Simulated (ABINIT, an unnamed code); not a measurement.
# ScHO2 (P6_3/mmc): Bethe-Salpeter spectra with ABINIT, part 3 of 3

Aim: follow the lowest exciton of ScHO2 (P6_3/mmc) as the mesh is refined.

ABINIT 10.8.3 and the unnamed code; PBEsol and many-body steps on it, plane waves. Known limits of the many-body steps: not at the basis limit; coarse k mesh; bindings not settled in the k mesh.

So far. Step 8 (Dielectric constant by perturbation theory): The field response gives a mean ε∞ of 4.05, which the model screening below takes as its input. Step 10 (Empty states on the mesh, 3×3×2 mesh, 44 bands): On this mesh the gap is 3.914 eV.

## 11. Denser, shifted k mesh (3×3×2)

This step: Bethe-Salpeter equation on PBEsol with a scissors shift, plane waves, norm-conserving pseudopotentials.

The input, run.abi:

```
acell 3*1.0 Angstrom
rprim 
  3.233532062406 -0.000000000001 0.000000000000
  -1.616766031202 2.800320909996 0.000000000000
  0.000000000000 0.000000000000 9.062126000000
ntypat 3
znucl 21 1 8
natom 8
typat 1 1 2 2 3 3 3 3
xred 
  0.000000000000 0.000000000000 0.500000000000
  0.000000000000 0.000000000000 0.000000000000
  0.666666666667 0.333333333333 0.750000000000
  0.333333333333 0.666666666667 0.250000000000
  0.666666666667 0.333333333333 0.615588000000
  0.666666666667 0.333333333333 0.884412000000
  0.333333333333 0.666666666667 0.115588000000
  0.333333333333 0.666666666667 0.384412000000
pp_dirpath "pseudos"
pseudos "Sc.upf, H.upf, O.upf"
ecut 36
ngkpt 3 3 2
nshiftk 1
shiftk 0.11 0.21 0.31
kptopt 3
chksymbreak 0
istwfk *1
occopt 1
irdwfk 1
optdriver 99
bs_calctype 1
mbpt_sciss 2.683 eV
bs_loband 14
nband 36
bs_exchange_term 1
bs_coulomb_term 21
bs_coupling 0
bs_algorithm 2
bs_freq_mesh 0 13 0.1 eV
zcut 0.15 eV
ecuteps 3
ecutwfn 18
inclvkb 2
mdf_epsinf 4.05
irdden 1
bs_haydock_niter 300
bs_haydock_tol -0.02 0
indata_prefix "in"
outdata_prefix "out"
tmpdata_prefix "tmp"
```

Launch:

```console
$ OMP_NUM_THREADS=1 mpirun -n 4 abinit run.abi > log
```

Numbers of over 12 decimals in the logs are rounded to 6 here.

Output:

```text
.Version 10.8.3 of ABINIT. v10.8.2 released Aug 2026.

 Symmetries : space group P6_3/m m c (#194); Bravais hP (primitive hexag.)
[... echo of the input left out ...]
== DATASET  1 ==================================================================
-   mpi_nproc: 4, omp_nthreads: 1 (-1 if OMP is not activated)

--- !DatasetInfo
iteration_state: {dtset: 1, }
dimensions: {natom: 8, nkpt: 18, mband: 36, nsppol: 1, nspinor: 1, nspden: 1, mpw: 2031, }
cutoff_energies: {ecut:  18.0, pawecutdg:  -1.0, }
[...]
0.1000   3.4059   0.0016   2.7394   0.0006   3.0017   0.0009
   0.2000   3.4075   0.0032   2.7399   0.0011   3.0026   0.0017
[...]
0.8000   3.4405   0.0134   2.7512   0.0046   3.0201   0.0071
   0.9000   3.4500   0.0153   2.7545   0.0051   3.0252   0.0081

== END DATASET(S) ==============================================================
================================================================================

 -outvars: echo values of variables after computation  --------
           etotal      0.0000000000E+00
            nband          36
             nkpt          18
          spgroup         194
 [... the other variables as echoed above ...]

 Calculation completed.
```

Hardware: 4 MPI ranks of Intel Xeon 6975P-C (Granite Rapids), shared host.

This step gave:

- direct gap of the transition levels: 6.944 eV
- transitions in the window: 2376
- Coulomb term of one mesh cell: 0.8867 eV

The ε₂ has structure finer than the step of the table below, so its rows give means over 0.5 eV, whole bins alone (the curve runs from 0 to 13 eV). Peaks (eV: height): BSE 6.70: 6.33, 9.00: 10.8; no electron-hole interaction 8.00: 6.06, 10.90: 7.82; Kohn-Sham, no shift 5.30: 6.10, 8.20: 7.82.

Mean over the three Cartesian directions of q; broadening 0.15 eV; transition window only. Limits: finite bands, cutoff and mesh; coarse k mesh; exciton not shown settled in the k mesh. The ε₂ by photon energy; means over each step:

| photon energy (eV) | BSE | no electron-hole interaction | Kohn-Sham, no shift |
| --- | --- | --- | --- |
| 0.5 | 0.00445 | 0.00285 | 0.00835 |
| 1.0 | 0.00914 | 0.00581 | 0.0175 |
| 1.5 | 0.0143 | 0.00899 | 0.0283 |
| 2.0 | 0.0203 | 0.0125 | 0.0424 |
| 2.5 | 0.0277 | 0.0166 | 0.0629 |
| 3.0 | 0.0371 | 0.0216 | 0.0971 |
| 3.5 | 0.0500 | 0.0277 | 0.172 |
| 4.0 | 0.0690 | 0.0357 | 0.574 |
| 4.5 | 0.0998 | 0.0468 | 1.42 |
| 5.0 | 0.159 | 0.0631 | 3.62 |
| 5.5 | 0.311 | 0.0897 | 4.74 |
| 6.0 | 1.29 | 0.142 | 2.83 |
| 6.5 | 4.84 | 0.323 | 3.16 |
| 7.0 | 3.99 | 1.21 | 3.82 |
| 7.5 | 2.20 | 2.31 | 5.20 |
| 8.0 | 3.54 | 5.26 | 6.84 |
| 8.5 | 6.38 | 3.15 | 7.08 |
| 9.0 | 9.81 | 3.00 | 4.67 |
| 9.5 | 6.05 | 3.44 | 3.15 |
| 10.0 | 3.17 | 4.79 | 1.72 |
| 10.5 | 2.61 | 6.07 | 1.44 |
| 11.0 | 2.49 | 7.47 | 0.929 |
| 11.5 | 1.80 | 5.57 | 0.872 |
| 12.0 | 1.14 | 3.68 | 0.588 |
| 12.5 | 0.944 | 2.13 | 0.492 |

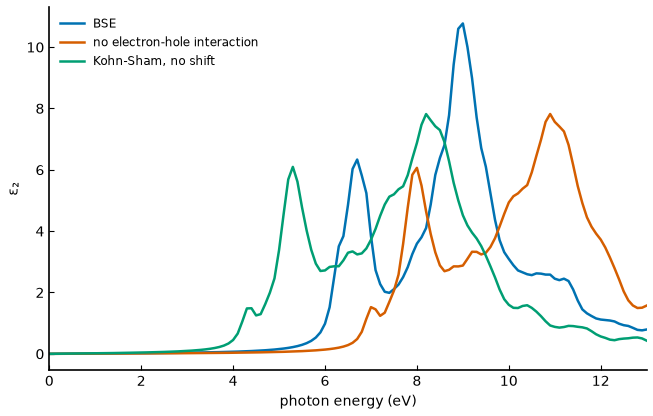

ε₂ against photon energy.

## 12. Empty states on the mesh, 6×6×2 mesh, 44 bands

This step: DFT, PBEsol, plane waves, norm-conserving pseudopotentials.

run.abi: that of step 11 with these lines changed.

```diff
@@ -21,3 +21,3 @@
 ecut 36
-ngkpt 3 3 2
+ngkpt 6 6 2
 nshiftk 1
@@ -26,23 +26,10 @@
 chksymbreak 0
+iscf -2
+irdden 1
 istwfk *1
-occopt 1
-irdwfk 1
-optdriver 99
-bs_calctype 1
-mbpt_sciss 2.683 eV
-bs_loband 14
-nband 36
-bs_exchange_term 1
-bs_coulomb_term 21
-bs_coupling 0
-bs_algorithm 2
-bs_freq_mesh 0 13 0.1 eV
-zcut 0.15 eV
-ecuteps 3
-ecutwfn 18
-inclvkb 2
-mdf_epsinf 4.05
-irdden 1
-bs_haydock_niter 300
-bs_haydock_tol -0.02 0
+nband 44
+nbdbuf 4
+tolwfr 1e-09
+nstep 60
+prtvol 0
 indata_prefix "in"
```

Output:

```text
.Version 10.8.3 of ABINIT. v10.8.2 released Aug 2026.

 Symmetries : space group P6_3/m m c (#194); Bravais hP (primitive hexag.)
[... echo of the input left out ...]
== DATASET  1 ==================================================================
-   mpi_nproc: 4, omp_nthreads: 1 (-1 if OMP is not activated)

--- !DatasetInfo
iteration_state: {dtset: 1, }
dimensions: {natom: 8, nkpt: 72, mband: 44, nsppol: 1, nspinor: 1, nspden: 1, mpw: 5735, }
cutoff_energies: {ecut:  36.0, pawecutdg:  -1.0, }
[...]
0.28661    0.29128    0.29310    0.29440    0.29562    0.32069    0.34415    0.37246
   0.39511    0.40268    0.40296    0.40386    0.46246    0.50998    0.57985    0.65734
   0.72720    0.75383    0.76528    0.79499
 prteigrs : prtvol=0 or 1, do not print more k-points.

== END DATASET(S) ==============================================================
================================================================================

 -outvars: echo values of variables after computation  --------
            nband          44
             nkpt          72
          spgroup         194
 [... the other variables as echoed above ...]

 Calculation completed.
```

This step gave:

| Property | Result |
| --- | --- |
| gap | 3.844 eV |
| k of the valence top | -0.1483, -0.1317, 0.155 |
| k of the conduction bottom | 0.0183, -0.465, 0.155 |
| least direct gap | 4.216 eV |
| k points computed | 72 |
| lowest point of the top converged band, above the valence top | 13.10 eV |

On this mesh the gap is 3.844 eV.

## 13. Denser, shifted k mesh (6×6×2)

This step: Bethe-Salpeter equation on PBEsol with a scissors shift, plane waves, norm-conserving pseudopotentials.

run.abi: that of step 12 with these lines changed.

```diff
@@ -26,10 +26,23 @@
 chksymbreak 0
-iscf -2
+istwfk *1
+occopt 1
+irdwfk 1
+optdriver 99
+bs_calctype 1
+mbpt_sciss 2.683 eV
+bs_loband 16
+nband 34
+bs_exchange_term 1
+bs_coulomb_term 21
+bs_coupling 0
+bs_algorithm 2
+bs_freq_mesh 0 13 0.1 eV
+zcut 0.15 eV
+ecuteps 3
+ecutwfn 18
+inclvkb 2
+mdf_epsinf 4.05
 irdden 1
-istwfk *1
-nband 44
-nbdbuf 4
-tolwfr 1e-09
-nstep 60
-prtvol 0
+bs_haydock_niter 300
+bs_haydock_tol -0.02 0
 indata_prefix "in"
```

Output:

```text
.Version 10.8.3 of ABINIT. v10.8.2 released Aug 2026.

 Symmetries : space group P6_3/m m c (#194); Bravais hP (primitive hexag.)
[... echo of the input left out ...]
== DATASET  1 ==================================================================
-   mpi_nproc: 4, omp_nthreads: 1 (-1 if OMP is not activated)

--- !DatasetInfo
iteration_state: {dtset: 1, }
dimensions: {natom: 8, nkpt: 72, mband: 34, nsppol: 1, nspinor: 1, nspden: 1, mpw: 2034, }
cutoff_energies: {ecut:  18.0, pawecutdg:  -1.0, }
[...]
0.1000   3.1299   0.0015   2.5246   0.0005   2.7519   0.0008
   0.2000   3.1315   0.0030   2.5251   0.0010   2.7527   0.0016
[...]
0.8000   3.1623   0.0126   2.5355   0.0042   2.7690   0.0066
   0.9000   3.1712   0.0143   2.5385   0.0047   2.7737   0.0075

== END DATASET(S) ==============================================================
================================================================================

 -outvars: echo values of variables after computation  --------
           etotal      0.0000000000E+00
            nband          34
             nkpt          72
          spgroup         194
 [... the other variables as echoed above ...]

 Calculation completed.
```

This step gave:

* direct gap of the transition levels: 6.899 eV
* transitions in the window: 6480
* Coulomb term of one mesh cell: 0.5586 eV

## 14. Window without empty bands

run.abi: that of step 13 with these lines changed.

```diff
@@ -21,6 +21,6 @@
 ecut 36
-ngkpt 6 6 2
+ngkpt 3 3 1
 nshiftk 1
-shiftk 0.11 0.21 0.31
-kptopt 3
+shiftk 0 0 0
+kptopt 1
 chksymbreak 0
@@ -32,17 +32,14 @@
 mbpt_sciss 2.683 eV
-bs_loband 16
-nband 34
+bs_loband 18
+nband 24
 bs_exchange_term 1
-bs_coulomb_term 21
+bs_coulomb_term 11
 bs_coupling 0
-bs_algorithm 2
-bs_freq_mesh 0 13 0.1 eV
+bs_algorithm 1
+bs_freq_mesh 0 10 0.1 eV
 zcut 0.15 eV
-ecuteps 3
+ecuteps 3.6
 ecutwfn 18
 inclvkb 2
-mdf_epsinf 4.05
-irdden 1
-bs_haydock_niter 300
-bs_haydock_tol -0.02 0
+irdscr 1
 indata_prefix "in"
```

Output:

```text
.Version 10.8.3 of ABINIT. v10.8.2 released Aug 2026.

 Symmetries : space group P6_3/m m c (#194); Bravais hP (primitive hexag.)
================================================================================
 Values of the parameters that define the memory need of the present run
     intxc =       0    ionmov =       0      iscf =       7    lmnmax =       6
     lnmax =       6     mgfft =      72  mpssoang =       3    mqgrid =    3271
     natom =       8  nloc_mem =       1    nspden =       1   nspinor =       1
    nsppol =       1      nsym =      24    n1xccc =    2501    ntypat =       3
    occopt =       1   xclevel =       2
-    mband =          24        mffmem =           1         mkmem =           1
       mpw =        2018          nfft =       41472          nkpt =           3
================================================================================
  Rough estimation (10% accuracy) of disk space for files :
================================================================================

--------------------------------------------------------------------------------
------------- Echo of variables that govern the present computation ------------
--------------------------------------------------------------------------------
 -outvars: echo values of preprocessed input variables --------
            acell      1.8897261259E+00  1.8897261259E+00  1.8897261259E+00 Bohr

     bs_algorithm           1
     bs_freq_mesh      0.00000000E+00  3.67493222E-01  3.67493222E-03 Hartree
        bs_loband          18
      chksymbreak           0
             ecut      1.80000000E+01 Hartree
          ecuteps      3.60000000E+00 Hartree
          ecutwfn      1.80000000E+01 Hartree
-          fftalg         312
           irdscr           1
[...]
12 -116133 1 -1 1180                          pspcod,pspxc,lmax,lloc,mmax
     nproj     2     1     0
  pspatm : epsatm=    0.35585368
         --- l  ekb(1:nproj) -->
[...]
1   -0.494138
 pspatm: atomic psp has been read  and splines computed

- O Generated using ONCVPSP code by D. R. Hamann
-  8.00000   6.00000  180301                  znucl, zion, pspdat
12 -116133 2 -1 936                           pspcod,pspxc,lmax,lloc,mmax
     nproj     2     2     1
  pspatm : epsatm=    6.22910120
         --- l  ekb(1:nproj) -->
             0    6.050032    0.820363
             1   -4.739617   -1.153841
             2   -1.335834
 pspatm: atomic psp has been read  and splines computed

   2.53477158E+03                                ecore*ucvol(ha*bohr**3)
--------------------------------------------------------------------------------

 ==== K-mesh for the wavefunctions ====
 Number of points in the irreducible wedge :     3
 Reduced coordinates and weights :

     1)     0.00000000E+00  0.00000000E+00  0.00000000E+00       0.11111
     2)     3.33333333E-01  0.00000000E+00  0.00000000E+00       0.66667
     3)     3.33333333E-01  3.33333333E-01  0.00000000E+00       0.22222

 Together with 24 symmetry operations and time-reversal symmetry
 yields     9 points in the full Brillouin Zone.

 ==== Q-mesh for the screening function ====
 Number of points in the irreducible wedge :     3
 Reduced coordinates and weights :

     1)     0.00000000E+00  0.00000000E+00  0.00000000E+00       0.11111
     2)     3.33333333E-01  0.00000000E+00  0.00000000E+00       0.66667
     3)     3.33333333E-01  3.33333333E-01  0.00000000E+00       0.22222

 Together with 24 symmetry operations and time-reversal symmetry
 yields     9 points in the full Brillouin Zone.

--- !ERROR
message: |
    BSp%nbnds cannot be smaller than homo
    while BSp%nbnds = 24 and Dtset%nelect =    48.00

--- !ERROR
message: |
    BSp%nbnds cannot be smaller than homo
    while BSp%nbnds = 24 and Dtset%nelect =    48.00

--- from the log ---
BSp%nbnds cannot be smaller than homo
    while BSp%nbnds = 24 and Dtset%nelect =    48.00
```

The run stopped with an error.

The program's words: BSp%nbnds cannot be smaller than homo while BSp%nbnds = 24 and Dtset%nelect =    48.00

The fault put into this input: window without empty bands.

## 15. The runs together

```
                           run   mesh  transitions  broadening (eV)  direct gap (eV)  lowest state (eV)  binding (eV)  mesh cell's term (eV)  tallest peak (eV)  height
                      excitons  3×3×1         1188             0.15            6.765              5.583         1.182                  1.100               8.90    13.5
    triplet (no exchange term)  3×3×1          630             0.15            6.765              5.503         1.262                  1.100                  -       -
           beyond Tamm-Dancoff  3×3×1          630             0.15            6.765              5.590         1.175                  1.100               6.20    11.2
               model screening  3×3×1         1188             0.15            6.765                  -             -                  1.117               8.90    13.1
denser, shifted k mesh (3×3×2)  3×3×2         2376             0.15            6.944                  -             -                  0.887               9.00    10.8
denser, shifted k mesh (6×6×2)  6×6×2         6480             0.15            6.899                  -             -                  0.559               9.00    10.7
```

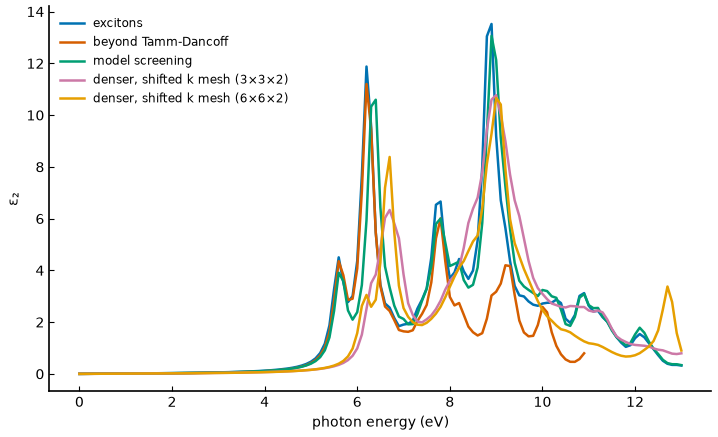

The spectra of the runs.

## 16. Outcome

| Property | Result |
| --- | --- |
| excitons | lowest state 5.583 eV (not settled in the k mesh) |
| triplet (no exchange term) | lowest state 5.503 eV (not settled in the k mesh) |
| beyond Tamm-Dancoff | lowest state 5.590 eV (not settled in the k mesh) |
| model screening | tallest peak 8.9 eV |
| denser, shifted k mesh (3×3×2) | tallest peak 9.0 eV |
| denser, shifted k mesh (6×6×2) | tallest peak 9.0 eV |

**Reading.** On the 3×3×1 mesh the lowest exciton lies at 5.583 eV, 1.182 eV below the direct gap; one cell of the mesh carries a screened Coulomb term of 1.10 eV by a cubic estimate, rough for this lattice, so this binding is not shown settled. That state is dark or weak; the first strong one lies at 5.594 eV. Bindings below are those of the lowest state. Triplet (no exchange term), against «excitons (3×3×1)»: the lowest state moves by −0.080 eV (keys changed: bs_loband, nband, bs_exchange_term and bs_freq_mesh). Triplets are dark. Beyond Tamm-Dancoff, against «excitons (3×3×1)»: the lowest state moves by +0.007 eV (keys changed: bs_loband, nband, bs_coupling and bs_freq_mesh). Model screening, against «excitons (3×3×1)»: the tallest peak stays (keys changed: bs_coulomb_term, bs_algorithm, irdscr, mdf_epsinf, irdden, bs_haydock_niter and bs_haydock_tol). Denser, shifted k mesh (3×3×2), against «model screening (3×3×1)»: the tallest peak goes from 8.90 eV to 9.00 eV (keys changed: ngkpt, shiftk, kptopt and ecuteps). Denser, shifted k mesh (6×6×2), against «denser, shifted k mesh (3×3×2)»: the tallest peak stays (keys changed: ngkpt, bs_loband, nband and the band window). For «beyond Tamm-Dancoff» the program prints the energy to 0.01 eV alone, so further digits and smaller shifts mean nothing. A rigid shift treats all transitions alike. In the G0W0 table the openings from the upper filled bands to the empty bands at the same k run from +2.55 to +3.10 eV (median +2.91), where the shift is +2.68 eV, so peaks stand off by such differences. Lines within a few meV of each other can be one level split by numerical noise, or distinct levels. Screening is static and electronic alone, and only transitions inside the band window count. The 3×3×1 mesh is coarse for this cell, which bears on the long-range parts of exchange and screening.

[Paths, hosts, dates, memory and timing lines, banners, echoed tables and standing remarks are left out of the program output.]

[Logs are printed without paths, hosts, clocks, repeated set-up lines and the standing remarks that a program may print on its own settings, such as how far it seeks lower states.]

[Runs of the session that timed out or met a known fault of the program may be left out.]

[Hosts, paths, dates, database ids (printed as entryN), source tags and the programs' standing remarks are cut or masked in the printed files.]

[G0W0 gaps are taken among the corrected bands and points alone; a level outside them can change the order at an edge.]

[Where the unnamed code stands beside ABINIT at settings called matched, ABINIT's density can come from a denser mesh and the files from another edition; pairs whose starting gaps differed by over 0.03 eV were left out, so agreement reads better than it is.]
